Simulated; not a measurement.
# B2W (100): surface energy and levels, part 2 of 3

The task, for B2W: relax the bulk, then compute energy, relaxation and work function or band edges of the (100) face.

DFT PBE, scalar-relativistic, plane waves, PAW. The steps go on from the part before.

## (4) Relaxing cell and atoms

Contents of input.yaml:

```yaml
crystal:
  lattice:
    - [3.0119960982, 0.0, 0.0]
    - [-1.5059980491, 2.6084651371, 0.0]
    - [0.0, 0.0, 3.3816892785]
  atoms:
    - { symbol: B, position: [0.3333333333, 0.6666666667, 0.5] }
    - { symbol: B, position: [0.6666666667, 0.3333333333, 0.5] }
    - { symbol: W, position: [0.0, 0.0, 0.0] }
basis:
  ecutwfc: 420
kpoints:
  mp_grid: { grid: [18, 18, 12] }
hamiltonian:
  xc: pbe
scf:
  occupations: { method: gaussian, width: 0.1 }
output:
  forces: true
  stress: true
  eigenvalues: true
relax:
  adjacent_minimum: "off"
  f_tol: 0.005
  max_steps: 80
  cell: { stress_tol: 0.05 }
```

The run is started by

```bash
$ dft run input.yaml --threads 2 --pin off --max-ram 5632MiB --backend cpu --events-out ev --progress --plain --runs-dir out
```

The log of the run (excerpt; [...] marks lines left out):

```text
Warning: RAYON_NUM_THREADS=2 ignored (pool sized by the plan → 2); use --threads N
[...]
Pseudopotentials: kind: paw
Pseudopotential: B, paw, valence charge 3, recommended cutoff 420 eV (normal), B.paw
Pseudopotential: W, paw, valence charge 14, recommended cutoff 420 eV (normal), W.paw
Functional definition: PBE
[...]
Crystal: 3 atoms, lattice volume = 26.569 Å³
[...]
  cell:  # Å, volume = 26.5827 Å³
    - [3.0198130341695486, -4.147272408934756e-33, -4.536079197272389e-34]
    - [-1.5099065170847743, 2.615234802270195, 3.3904281181836267e-34]
    - [-5.092838731474462e-34, 1.455096780421275e-34, 3.365960927884204]
  atoms:
    - { symbol: B, position: [0.33333333333333337, 0.6666666666666667, 0.5] }
    - { symbol: B, position: [0.6666666666666667, 0.33333333333333337, 0.5] }
    - { symbol: W, position: [4.45388967095914e-35, -9.74196484111812e-35, 0.0] }
```

Run time: 13 s. Hardware: 2 threads of Arm Neoverse V1, shared host; peak memory 0.39 GiB.

Relaxation path:

```csv
step,E - E(step 1) (eV/cell),largest force component (eV/Å),pressure (GPa),volume (Å³)
1,0.0000,0.0000,0.38,26.57
2,-0.0005,0.0000,0.17,26.58
3,-0.0006,0.0000,0.01,26.58
4,-0.0006,0.0000,0.01,26.58
```

Step 1 is the start. Step 4 repeats the geometry before it on a plane-wave basis chosen anew for that cell, so its energy need not be comparable with the rows above.

|  | before | after | change |
| --- | --- | --- | --- |
| a (Å) | 3.012 | 3.020 | +0.3 % |
| b (Å) | 3.012 | 3.020 | +0.3 % |
| c (Å) | 3.382 | 3.366 | -0.5 % |
| volume (Å³/atom) | 8.86 | 8.86 | +0.1 % |
| shortest distance (Å) | 1.739 | 1.743 | +0.3 % |
| space group (0.01 Å) | P6/mmm | P6/mmm | same |

Forces and stress were held to the start's 24 operations: a distortion of lower symmetry was not tested.

## (5) Bulk reference on the slab's mesh

Contents of input.yaml:

```yaml
crystal:
  lattice:
    - [3.0198130342, 0.0, 0.0]
    - [0.0, 3.3659609279, 0.0]
    - [1.5099065171, 0.0, 2.6152348023]
  atoms:
    - { symbol: B, position: [0.3333333333, 0.5, 0.3333333333] }
    - { symbol: B, position: [0.6666666667, 0.5, 0.6666666667] }
    - { symbol: W, position: [0.0, 0.0, 0.0] }
basis:
  ecutwfc: 420
kpoints:
  mp_grid: { grid: [11, 10, 13] }
hamiltonian:
  xc: pbe
scf:
  occupations: { method: gaussian, width: 0.1 }
output:
  forces: true
  stress: true
  eigenvalues: true
  write_density: true
  write_potential: true
  elf: true
  volumetric_format: npy
```

The run is started by

```bash
$ dft run input.yaml --threads 2 --pin off --max-ram 5632MiB --backend cpu --events-out ev --progress --plain --runs-dir out
```

The log of the run (excerpt; [...] marks lines left out):

```text
Warning: crystal.symmetry: narrowed to the stabiliser of the k-point mesh — unitary ops 24 → 4; excluded 20 operations that carry a point of the 11×10×13 mesh (shift [0, 0, 0]) off the mesh (the run samples exactly the mesh kpoints.mp_grid names, as under crystal.symmetry.detect: false, [...]
Warning: RAYON_NUM_THREADS=2 ignored (pool sized by the plan → 2); use --threads N
[...]
[... 3 set-up lines as earlier in the session ...]
[...]
Fermi energy:    20.358505 eV
[...]
--- Forces (eV/Å), atoms counted from 1 ---
  atom   1  B      0.00304455     0.00000000     0.00881520
  atom   2  B     -0.00304455    -0.00000000    -0.00881520
  atom   3  W      0.00000000     0.00000000    -0.00000000
[...]
--- Stress (GPa, compression-positive) ---
       -0.339797      -0.000000      -0.010223
       -0.000000      -0.014627       0.000000
       -0.010223       0.000000       0.399586
  P = ⅓ Tr σ = 0.0151 GPa (0.151 kbar)
--- Band table (eV; the first three rows and the last of 432) ---
  k-point 0: bands = ["-54.6140", "-18.9803", "-18.6460", "-18.6388", "4.6156", "14.7678", "15.5811", "15.5834", "15.9931", "20.8746", "20.8791", "22.7004", "22.7023", "24.6173"]
[...]
```

It took 6.3 s on 2 threads of Arm Neoverse V1, shared host; peak memory 0.42 GiB.

Bulk reference and slab share their plane, in-plane mesh and smearing. Its energy with the smearing taken to zero: -3565.6320 eV/atom.

## (6) Cutting the (100) slab

Miller indices refer to the conventional cell of the relaxed bulk, P6/mmm (No. 191): a = 3.020 Å, b = 3.020 Å, c = 3.366 Å, α = 90.00°, β = 90.00°, γ = 120.00°.

The slab is a (100) slab, 9.6 Å thick as cut, with 15 Å of vacuum; its outer planes are B (top) and W (bottom).

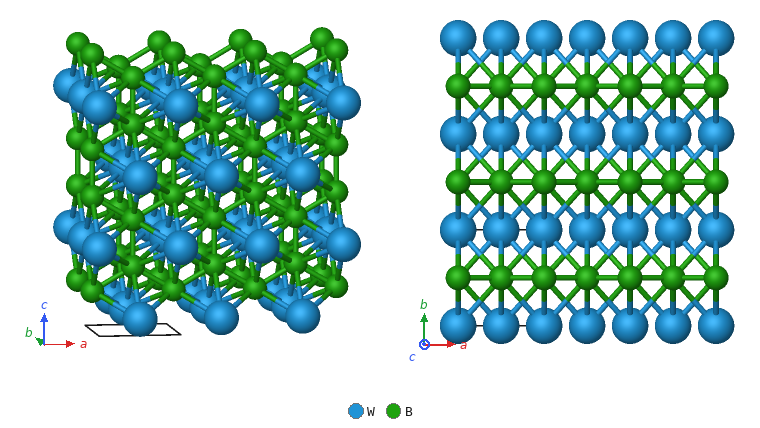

The slab as cut, seen from the side (left, normal up) and from above (right); tungsten blue, boron green. 3×3 surface cells are drawn (two deep in side views), with atoms on the cell's edges repeated; the outline under the slab is one cell, and the vacuum is left out.

## (7) The slab as cut, atoms at the bulk's places

A dipole layer in the vacuum cancels the field that periodic copies would set up if the slab's two faces differ.

Contents of input.yaml:

```yaml
crystal:
  lattice:
    - [3.0198130342, 0.0, 0.0]
    - [0.0, 3.3659609279, 0.0]
    - [0.0, 0.0, 24.589194275]
  atoms:
    - { symbol: W, position: [0.5, 0.0, 0.3050120275] }
    - { symbol: B, position: [0.0, 0.5, 0.3404643861] }
    - { symbol: B, position: [0.5, 0.5, 0.3759167448] }
    - { symbol: W, position: [0.0, 0.0, 0.4113691034] }
    - { symbol: B, position: [0.5, 0.5, 0.446821462] }
    - { symbol: B, position: [0.0, 0.5, 0.4822738207] }
    - { symbol: W, position: [0.5, 0.0, 0.5177261793] }
    - { symbol: B, position: [0.0, 0.5, 0.553178538] }
    - { symbol: B, position: [0.5, 0.5, 0.5886308966] }
    - { symbol: W, position: [0.0, 0.0, 0.6240832552] }
    - { symbol: B, position: [0.5, 0.5, 0.6595356139] }
    - { symbol: B, position: [0.0, 0.5, 0.6949879725] }
basis:
  ecutwfc: 420
kpoints:
  mp_grid: { grid: [11, 10, 1] }
hamiltonian:
  xc: pbe
scf:
  occupations: { method: gaussian, width: 0.1 }
output:
  forces: true
  eigenvalues: true
  write_density: true
  write_potential: true
  elf: true
  volumetric_format: npy
efield:
  axis: 3
  dipole_correction: true
  ramp_width: 0.04
```

The run is started by

```bash
$ dft run input.yaml --threads 2 --pin off --max-ram 5632MiB --backend cpu --events-out ev --progress --plain --runs-dir out
```

The log of the run:

```text
Warning: RAYON_NUM_THREADS=2 ignored (pool sized by the plan → 2); use --threads N
[... 9 set-up lines as earlier in the session ...]
Crystal: 12 atoms, lattice volume = 249.939 Å³
Basis set: ecut = 420 eV, 4883 PW (Γ), exchange–correlation on 48×48×360 points (8 copies of the dense FFT grid, shifted against one another)
Bands: 52, of which v1, the nominal top of the filled ones, is band 40 counted from 1 (39 counted from 0)
Symmetry: 4 space group operations
Space group: Pmm2 (ITA 25), of the structure as read, at distance tolerance 6.3e-5 Å
k-points: 36 of 110
[... 8 set-up lines as earlier in the session ...]
SCF iter   1: F=—  HF=-42783.978179 eV  |F-HF|=—  |Δ(HF+E_count)|=         —  Δρ=1.71e-2  dr2=2.94e1  ethr=1.77e-3  p=-0.026 e·Å  D=-1.88e-2 V/Å  ΔV_dip=0.46 eV  dr2_dipole=1.74e1  V_vac-E_F(+/−)=5.25/4.79 eV  ⟨swp⟩=12.2  Hψ=10088  notcnv=0
efield: sawtooth ramp at fractional position 0.9800 (placed from the atoms, in the widest stretch of the axis that holds none; the zero of the levels goes with the place), width 0.0400; the density the first Hamiltonian is built on has a dipole p = -0.026 e·Å; the dipole correction subtracts the counter field D = -1.88e-2 V/Å, which shifts the + side's vacuum level by +0.46 eV against the − side's; the planar-averaged density in the ramp window peaks in size at 5.0e-5 e/Å³
preconditioner: auto → LDOS  [metal: Δε(μ)=0.004 eV  Ē_g=7.673 eV  σ=0.100 eV  W_gap=0.02  n_scr=48 (ndim 8)  ℏωp=16.3 eV  f_vac=0.479  D(μ)=7.00/eV (n_scr^D=48)  β→1.0]
SCF iter   2: F=—  HF=-42783.637577 eV  |F-HF|=—  |Δ(HF+E_count)|=   3.41e-1  Δρ=8.11e-3  dr2=1.08e0  ethr=1.77e-3  p=-0.023 e·Å  D=-1.66e-2 V/Å  ΔV_dip=0.41 eV  dr2_dipole=5.34e-1  V_vac-E_F(+/−)=5.22/4.81 eV  ⟨swp⟩=2.6  Hψ=2660  notcnv=0  defer=111
SCF iter   3: F=—  HF=-42783.596062 eV  |F-HF|=—  |Δ(HF+E_count)|=   4.15e-2  Δρ=2.08e-3  dr2=7.41e-2  ethr=1.35e-3  p=-0.023 e·Å  D=-1.64e-2 V/Å  ΔV_dip=0.40 eV  dr2_dipole=3.13e-2  V_vac-E_F(+/−)=5.16/4.76 eV  ⟨swp⟩=2.0  Hψ=2051  notcnv=0  defer=105
SCF iter   4: F=—  HF=-42783.593652 eV  |F-HF|=—  |Δ(HF+E_count)|=   2.41e-3  Δρ=4.82e-4  dr2=3.43e-3  ethr=9.27e-5  p=-0.023 e·Å  D=-1.64e-2 V/Å  ΔV_dip=0.40 eV  dr2_dipole=1.50e-3  V_vac-E_F(+/−)=5.15/4.74 eV  ⟨swp⟩=1.8  Hψ=2349  notcnv=0  defer=108
SCF iter   5: F=—  HF=-42783.593903 eV  |F-HF|=—  |Δ(HF+E_count)|=   2.51e-4  Δρ=1.55e-4  dr2=3.93e-4  ethr=4.28e-6  p=-0.023 e·Å  D=-1.66e-2 V/Å  ΔV_dip=0.41 eV  dr2_dipole=1.00e-4  V_vac-E_F(+/−)=5.14/4.73 eV  ⟨swp⟩=2.8  Hψ=2922  notcnv=0  defer=108
SCF iter   6: F=—  HF=-42783.593907 eV  |F-HF|=—  |Δ(HF+E_count)|=   4.59e-6  Δρ=7.24e-5  dr2=6.95e-5  ethr=4.91e-7  p=-0.023 e·Å  D=-1.67e-2 V/Å  ΔV_dip=0.41 eV  dr2_dipole=1.78e-6  V_vac-E_F(+/−)=5.15/4.74 eV  ⟨swp⟩=2.4  Hψ=2734  notcnv=0  defer=108
SCF iter   7: F=—  HF=-42783.593976 eV  |F-HF|=—  |Δ(HF+E_count)|=   6.87e-5  Δρ=3.59e-5  dr2=1.81e-5  ethr=8.69e-8  p=-0.023 e·Å  D=-1.68e-2 V/Å  ΔV_dip=0.41 eV  dr2_dipole=4.75e-6  V_vac-E_F(+/−)=5.15/4.73 eV  ⟨swp⟩=2.1  Hψ=2554  notcnv=0  defer=108
SCF iter   8: F=—  HF=-42783.593976 eV  |F-HF|=—  |Δ(HF+E_count)|=   4.69e-7  Δρ=1.16e-5  dr2=1.57e-6  ethr=2.26e-8  p=-0.023 e·Å  D=-1.68e-2 V/Å  ΔV_dip=0.41 eV  dr2_dipole=4.40e-7  V_vac-E_F(+/−)=5.15/4.73 eV  ⟨swp⟩=1.8  Hψ=2023  notcnv=0  defer=108
SCF iter   9: F=-42783.593976 eV  HF=-42783.593976 eV  |F-HF|=1.15e-8  |Δ(HF+E_count)|=   1.18e-7  Δρ=3.67e-6  dr2=6.96e-8  ethr=1.25e-10  p=-0.023 e·Å  D=-1.68e-2 V/Å  ΔV_dip=0.41 eV  dr2_dipole=1.11e-13  V_vac-E_F(+/−)=5.15/4.73 eV  ⟨swp⟩=22.7  Hψ=19777  notcnv=0
SCF 1 converged in 9 iterations: F = -42783.593976 eV  dr2 = 6.96e-8
WARN: The output density's exchange-correlation potential varies sharply where the density is thin. Do not read a vacuum level from v_tot or v_xc, or from such a field of the output density. On a cell that repeats whose density bears no net charge and no dipole along the vacuum's axis use v_es (v_loc + v_h of the components); under efield.dipole_correction with no amplitude use v_es + v_field, which holds any external_charges[].barrier, or the levels of the report's work_function block, which leave it out; under a non-zero efield.amplitude the vacuum is tilted and has no level; on a cell that repeats and bears such a dipole with no correction it is tilted too, and efield.dipole_correction with no amplitude gives each side of its ramp a level where efield: is served; in a cell that repeats whose density bears a net charge (total_charge, or a fill off its count) it is curved and has none; of a slab under crystal.periodic whose density bears no net charge use v_es, which has a level on each side, short of where the two are joined; of another it falls or rises all the way out and has none; of a slab beside external_charges read slab_vacuum_level instead, which it has where they leave it neutral. The grid or the basis barely resolves most such structure, and the values can differ between equally converged runs; as a rule a tighter scf.convergence.dr2_threshold does not remove it. Where the density itself ripples (under the LDA too) a higher basis.ecutwfc lessens it. The files hold the spikes' plane waves up to the density's cutoff. Files: v_tot_of_output_density and the like, and their columns of v_z.tsv (output.write_potential); v_xc_of_output_density and the like, and their columns of v_comp_z.tsv (output.write_potential_components). Measured: with its Gaussian average of σ = 0.25 Å subtracted twice, the exchange-correlation potential is over 0.1 eV at 24 of the grid points where the equally averaged density (valence and model cores) is under 1e-3 e/Å³, and 0.194 eV at the most among them, at an averaged density of 3.5e-8 e/Å³. The input density's (outcome.potential() and, of a run that writes arrays, v_tot and v_xc) is over 0.1 eV, so measured, at 109 points of its own thin density, 0.157 eV at the most. See output.write_potential in the manual, Limitations
SCF converged after 9 iterations
Free energy (F): -42783.593976 eV
Harris-Foulkes:  -42783.593976 eV  (|F-HF|=1.15e-8)
Internal energy: -42783.558846 eV  (E = F + TS)
E sigma→0 (E₀):  -42783.576411 eV
Entropy (-TS):   -0.035129 eV (-2.927 meV/atom)
Fermi energy:    5.779996 eV
Dipole field:    D = -0.016834 V/Å  (p = -0.023252 e·Å, saw-weighted, corrected)
Work function:   Φ+ = 5.1472 eV   Φ− = 4.7332 eV
Levels:          The Fermi level and band energies are counted from a zero that moves with the ramp; work functions are not
--- Per-component energies (eV) ---
  E_band       = -1353.619306
  E_kinetic    = 2194.520343
  E_local      = -79862.152434  (includes V_loc(G=0)·N_el)
  E_nonlocal   = 92.346032
  E_hartree    = 39002.228342
  E_xc         = -1323.837717
  E_vxc        = -1259.104742  (∫ρ·V_xc dr)
  E_paw        = -34879.489238  (= ΣΔE_a)
  E_vpaw       = -523.069917  (= ΣTr[D̂ρ^β])
  E_aug_tail   = -0.000209  (compensation charges beyond the density's cutoff)
  E_efield     = 0.000196  (sawtooth field / dipole correction)
  E_vefield    = -0.645315  (∫n·V_field dr)
  E_ewald      = 31992.825839
  E_smearing   = -0.035129  (= −TS)
  E_closure    = -0.000000  (closes the sum)
  Σ components = -42783.593976   (vs F -42783.593976, Δ=0.00e0)
--- Forces (eV/Å), atoms counted from 1 ---
  atom   1  W     -0.00000000    -0.00000000     3.29463635
  atom   2  B      0.00000000    -0.00000000    -1.91858629
  atom   3  B      0.00000000    -0.00000000    -1.26047813
  atom   4  W      0.00000000    -0.00000000    -0.39703838
  atom   5  B      0.00000000    -0.00000000    -0.20748810
  atom   6  B      0.00000000     0.00000000    -0.05885090
  atom   7  W     -0.00000000     0.00000000     0.67635434
  atom   8  B     -0.00000000    -0.00000000     0.09636906
  atom   9  B      0.00000000    -0.00000000    -0.36069813
  atom  10  W     -0.00000000    -0.00000000     0.20191164
  atom  11  B     -0.00000000    -0.00000000     2.71585388
  atom  12  B      0.00000000     0.00000000    -2.78198044
  max |Σ_I F_I| component: 4.90e-6 eV/Å
--- Band table (eV; the first three rows and the last of 36) ---
  k-point 0: bands = ["-69.2724", "-69.2479", "-69.0123", "-68.6140", "-33.7385", "-33.6265", "-33.5811", "-33.4833", "-33.3964", "-33.3912", "-33.3290", "-33.1430", "-33.0820", "-32.9179", "-32.8215", "-32.5280", "-9.6346", "-8.5188", "-7.0904", "-5.1663", "-3.4976", "-1.7888", "-0.3621", "-0.0994", "0.3816", "0.4497", "0.5942", "1.0021", "1.1214", "1.1411", "1.1657", "1.5671", "1.6158", "2.4125", "3.1127", "3.3950", "4.9731", "5.3502", "5.3704", "5.8014", "6.2049", "6.6336", "6.6954", "7.1353", "7.2232", "7.2808", "7.2963", "7.3978", "7.5204", "7.8527", "8.1370", "8.3110"]
  k-point 1: bands = ["-69.2720", "-69.2475", "-69.0119", "-68.6136", "-33.7366", "-33.6419", "-33.5957", "-33.4817", "-33.4057", "-33.3949", "-33.3277", "-33.1415", "-33.0807", "-32.9168", "-32.8335", "-32.5270", "-9.4832", "-8.3859", "-6.9768", "-5.1615", "-3.5142", "-1.8005", "-0.4308", "-0.2783", "-0.2019", "0.2824", "0.6991", "0.8308", "1.1255", "1.2368", "1.5502", "1.5877", "1.6879", "2.6053", "3.0772", "3.2410", "5.0678", "5.3953", "5.5353", "5.6262", "6.0354", "6.1702", "6.2890", "6.6177", "6.8299", "7.5154", "7.5351", "7.8079", "7.8926", "7.9504", "8.2598", "8.2740"]
  k-point 2: bands = ["-69.2709", "-69.2465", "-69.0108", "-68.6127", "-33.7314", "-33.6818", "-33.6336", "-33.4776", "-33.4435", "-33.3911", "-33.3244", "-33.1377", "-33.0772", "-32.9140", "-32.8645", "-32.5244", "-9.0499", "-8.0153", "-6.6878", "-5.1712", "-3.4695", "-1.8183", "-1.4906", "-0.9369", "-0.0982", "0.3137", "0.4226", "0.6359", "1.0046", "1.3354", "1.5701", "1.9763", "2.0295", "2.9956", "3.0070", "3.2496", "5.0227", "5.1236", "5.2712", "5.3210", "5.6520", "5.7757", "6.0861", "6.3266", "6.8254", "7.1090", "7.6574", "8.0480", "8.0509", "8.2649", "8.3893", "8.7703"]
  k-point 35: bands = ["-69.2476", "-69.2300", "-68.9917", "-68.5947", "-33.7671", "-33.7516", "-33.7095", "-33.6981", "-33.5429", "-33.4967", "-33.4935", "-33.3652", "-33.1230", "-32.9061", "-32.8898", "-32.8434", "-6.3801", "-6.1102", "-5.6152", "-4.0169", "-3.4831", "-2.9649", "-2.4924", "-1.9853", "-1.1436", "-1.0898", "-0.8639", "-0.7470", "-0.1489", "0.3172", "0.9434", "1.1586", "1.3060", "1.4136", "2.3239", "4.4221", "6.0484", "6.3223", "6.4629", "6.4874", "6.6970", "6.9162", "7.2755", "8.0824", "8.2413", "8.8128", "8.9475", "9.4176", "9.5066", "9.7066", "10.0055", "10.2031"]
```

It took 38 s on 2 threads of Arm Neoverse V1, shared host; peak memory 0.67 GiB.

From the log: work function 5.15 eV (top face), 4.73 eV (bottom face); dipole along +c -0.023 e·Å per cell.

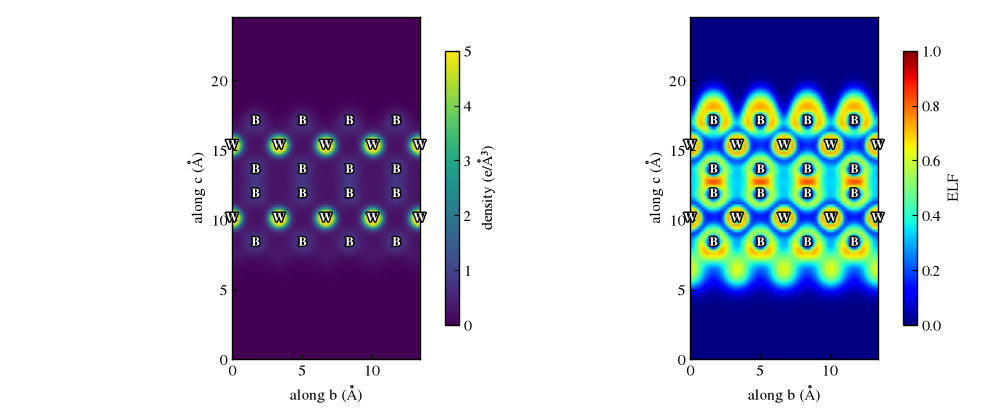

Density (left) and ELF (right) in a lattice plane of the grid's cell (edges 3.37 and 24.59 Å, at 0.000 of the third edge), which holds B and W. Only atoms in the plane are labelled. Both are smooth fields of the valence electrons: close to the nuclei they are not physical.

Maxima of ELF outside the ion cores: 0.90 on the B–B line, 0.8 Å from B; 0.73 beside B, off the lines to its neighbours, 1.1 Å from B; 0.62 outside the outer layer, 1.9 Å from W.

(Continued in part 3 of 3.)
